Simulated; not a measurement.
# EuGe3Ir: parallel and opposed starts, part 2 of 2

Aim: find out whether EuGe3Ir carries moments, and which collinear order costs least.

Plane-wave spin-polarised DFT; first run at PBEsol with U = 6 eV on Eu f; each input names its own settings.

So far, largest site moment (μB): step 2 (start 1: ferro +) 6.90; step 3 (start 2: antiferro q=(0,0,1/2) +−) 6.91.

### 4. Start 3: antiferro q=(1/2,1/2,1/2) +−

Level of this step: PBEsol with U = 6 eV on Eu f; plane-wave spin-polarised DFT, collinear, default PAW files, self-consistent single point.

A self-consistent run from these starting moments shows which magnetic state they lead to.

This order needs a doubled cell of 10 atoms.

This run holds the same structure in another cell (a 5.973 → 11.946 Å, b 5.973 → 10.135 Å, c 11.946 → 4.472 Å, α 136.0 → 90.0°, β 136.0 → 68.0°, γ 63.9 → 32.0°).

The input, input.yaml:

```yaml
crystal:
  lattice:
    - [-4.472308, 4.472308, 10.134746]
    - [0.0, 0.0, 10.134746]
    - [0.0, 4.472308, 0.0]
  atoms:
    - { symbol: Eu, position: [0.0, 0.000351, 0.0], spin: 7.0 }
    - { symbol: Eu, position: [0.5, 0.000351, 0.0], spin: -7.0 }
    - { symbol: Ge, position: [0.5, 0.745076, 0.5] }
    - { symbol: Ge, position: [0.0, 0.745076, 0.5] }
    - { symbol: Ge, position: [0.0, 0.245076, 0.5] }
    - { symbol: Ge, position: [0.5, 0.245076, 0.5] }
    - { symbol: Ge, position: [0.0, 0.584381, 0.0] }
    - { symbol: Ge, position: [0.5, 0.584381, 0.0] }
    - { symbol: Ir, position: [0.0, 0.347716, 0.0] }
    - { symbol: Ir, position: [0.5, 0.347716, 0.0] }
magnetization:
  spin_polarized: true
kpoints:
  mp_grid: { grid: [6, 12, 12] }
hamiltonian:
  xc: pbesol
  hubbard:
    sites: [{ species: Eu, l: f, u_eff: 6.0 }]
    projectors: ortho-atomic
scf:
  occupations: { method: fermi_dirac, width: 0.1 }
  lower_state_search: "off"
checkpoint:
  write: ground.run
  compress: false
  write_wavefunctions: false
  write_every: 100000
```

Started as:

```
> dft run input.yaml --threads 4 --pin off --max-ram 8192MiB --backend cpu --events-out ev --progress --plain --runs-dir out
```

Numbers of over 12 decimals in the logs are rounded to 6 here.

Log:

```text
[...]
Free energy (F): -66453.432516 eV
[...]
Internal energy: -66453.320016 eV  (E = F + TS)
E sigma→0 (E₀):  -66453.376266 eV
Entropy (-TS):   -0.112501 eV (-11.250 meV/atom)
Fermi energy:    13.077219 eV
[...]
Occupation matrices written to <dir>
[key lines of the parts left out:]
SCF converged after 15 iterations
Magnetization: 0.0000 μB (76.0000 up, 76.0000 down)
```

Elapsed: 1.9 min, on 4 threads of Arm Neoverse V2, shared host; peak memory 2.9 GiB.

Site moment by atom:

| atom | site moment (μB) |
| --- | --- |
| Eu1 | 6.91 |
| Eu2 | -6.91 |
| Ge3 | -0.01 |
| Ge4 | 0.01 |
| Ge5 | -0.01 |
| Ge6 | 0.01 |
| Ge7 | 0.00 |
| Ge8 | 0.00 |
| Ir9 | 0.00 |
| Ir10 | 0.00 |

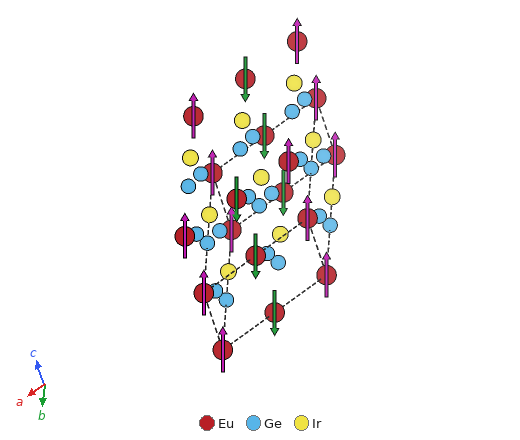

Site moment as arrows, the longest 6.91 μB. Up and down stand for the sign. Arrows give size and sign along the axis of quantisation, drawn up and down the page. The two directions have two colours. 1×1×2 cells are drawn. Some periodic images of atoms are drawn too.

The run ends antiferromagnetic, with moments up to 6.91 μB, 0.529 meV an atom below the first run in free energy.

### 5. Run 4 (antiferro q=(0,1/2,0) +−)

The cell is doubled to 10 atoms to hold this order.

This run holds the same structure in another cell (a 11.946 → 5.973 Å, b 10.135 → 11.946 Å, c 4.472 → 5.973 Å, α 90.0 → 136.0°, β 68.0 → 136.0°, γ 32.0 → 63.9°).

input.yaml, the sections that differ from step 4:

```yaml
crystal:
  lattice:
    - [-2.236154, 2.236154, 5.067373]
    - [4.472308, -4.472308, 10.134746]
    - [2.236154, 2.236154, -5.067373]
  atoms:
    - { symbol: Eu, position: [0.000351, 0.0001755, 0.0], spin: 7.0 }
    - { symbol: Eu, position: [0.000351, 0.5001755, 0.0], spin: -7.0 }
    - { symbol: Ge, position: [0.245076, 0.372538, 0.5] }
    - { symbol: Ge, position: [0.245076, 0.872538, 0.5] }
    - { symbol: Ge, position: [0.745076, 0.122538, 0.5] }
    - { symbol: Ge, position: [0.745076, 0.622538, 0.5] }
    - { symbol: Ge, position: [0.584381, 0.2921905, 0.0] }
    - { symbol: Ge, position: [0.584381, 0.7921905, 0.0] }
    - { symbol: Ir, position: [0.347716, 0.173858, 0.0] }
    - { symbol: Ir, position: [0.347716, 0.673858, 0.0] }
kpoints:
  mp_grid: { grid: [12, 6, 12] }
# magnetization, hamiltonian, scf, checkpoint: as in step 4
```

Log:

```text
[...]
Crystal: 10 atoms, lattice volume = 202.711 Å³
Basis set: ecut = 420 eV, 3953 PW (Γ)
Bands: 100, of which v1, the nominal top of the filled ones, is band 76 counted from 1 (75 counted from 0)
Symmetry: 2 space group operations
[...]
k-points: 242 of 864 (time reversal used)
[...]
Starting moments: Σ|m| = 14 μB on 2 of 10 sites
[...]
Free energy (F): -66453.432759 eV
[...]
Internal energy: -66453.320131 eV  (E = F + TS)
E sigma→0 (E₀):  -66453.376445 eV
Entropy (-TS):   -0.112628 eV (-11.263 meV/atom)
Fermi energy:    13.080048 eV
[...]
Occupation matrices written to <dir>
[key lines of the parts left out:]
SCF converged after 16 iterations
Magnetization: 0.0000 μB (76.0000 up, 76.0000 down)
```

Elapsed: 4.6 min, on 4 threads; peak memory 6.2 GiB.

The run ends antiferromagnetic, with moments up to 6.91 μB, 0.554 meV an atom below the first run in free energy.

### 6. Energies of the orders

Lowest of the starts tried; no proof of the ground state. Ranking, by row:

| typed order | final state | order kept | energy over the lowest (meV an atom) | energy (meV a magnetic atom) | largest moment (μB) | net moment (μB a cell) | atoms |
| --- | --- | --- | --- | --- | --- | --- | --- |
| antiferro q=(0,1/2,0) +- | antiferromagnetic | yes | 0 | 0 | 6.91 | 0 | 10 |
| antiferro q=(1/2,1/2,1/2) +- | antiferromagnetic | yes | 0.024 | 0.122 | 6.909 | 0 | 10 |
| antiferro q=(0,0,1/2) +- | antiferromagnetic | yes | 0.219 | 1.094 | 6.91 | 0 | 10 |
| ferro + | ferromagnetic | yes | 0.554 | 2.768 | 6.904 | 6.978 | 5 |

### 7. Summary of results

```
lowest state found                : antiferromagnetic (typed antiferro q=(0,1/2,0) +−)
largest site moment in that state : 6.91 μB
net moment a cell in that state   : 0 μB
next state                        : antiferromagnetic, 0.122 meV a magnetic atom higher
```

Of the runs that finished, the antiferromagnetic state from the start «antiferro q=(0,1/2,0) +−» lies lowest, with moments up to 6.91 μB, 0.12 meV a magnetic atom below the next, another antiferromagnetic state. The two lowest states lie so close that the mesh, the functional or spin–orbit coupling could swap them. The moments on Eu change by no more than 1 % between the orders, so they keep their size. These are free energies at a smearing of 0.1 eV; extrapolated to zero width the step to the next state is 0.0897 meV a magnetic atom.

What this leaves open: Only free energies at a smearing of 0.1 eV are compared; with states at the Fermi level the differences shift at zero width. Only 4 distinct end states were reached, which is no proof of the ground state: further patterns and wavevectors are not in the ranking. The cell is a computed entry of a database, at its computed volume; whether it is the phase that this substance takes at low temperature was not checked, so the results belong to this structure alone. The program's own search for lower states was off in the run that this rests on. The 4f shell is half filled, so it carries no orbital moment to first order.

[Logs and program files are shortened in this print: banners, set-up blocks, solver, clock and traceback lines can be left out without a mark of their own.]

[Logs are printed without paths, hosts, clocks, repeated set-up lines and the standing remarks that a program may print on its own settings, such as how far it seeks lower states.]

[Hosts, paths, dates, database ids (printed as entryN), source tags and the programs' standing remarks are cut or masked in the printed files.]

[Where a cell is said to come from a database of computed structures, the database is the Materials Project.]
